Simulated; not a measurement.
# Y on the Mg site in MgO: how the atoms around it move

Y on the Mg site in MgO, a crystal with space group Fm3̄m: charge state −1, in a supercell of 54 atoms whose total spin moment was set to 2 μB. The atoms were relaxed with r²SCAN.

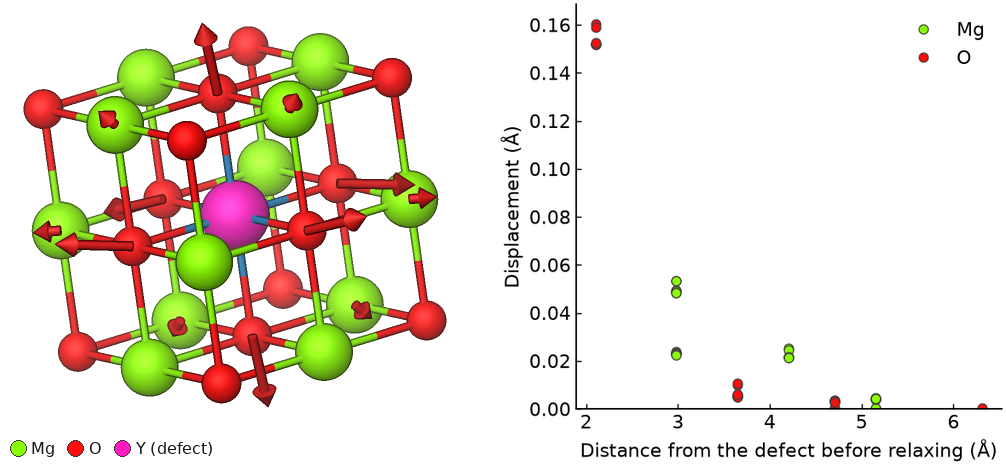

Left: the surroundings of the defect before relaxing, with arrows 9 times as long as the displacements. Right: how far each other atom moves.

The nearest neighbours of the Y atom are six O. Their distance from it grows from 2.10 to 2.25 Å on average. The largest displacement of another atom is 0.16 Å; beyond 4.5 Å, half the shortest distance between a defect and its periodic image, no atom moves by more than 0.01 Å.

Measured cost: 5.2 min on 4 threads of Arm Neoverse V2, shared host (relaxation of atoms, r2SCAN, spin-polarised, YMg26O27, 54 atoms, charge -1, k-mesh 1×1×1, cutoff 500 eV).
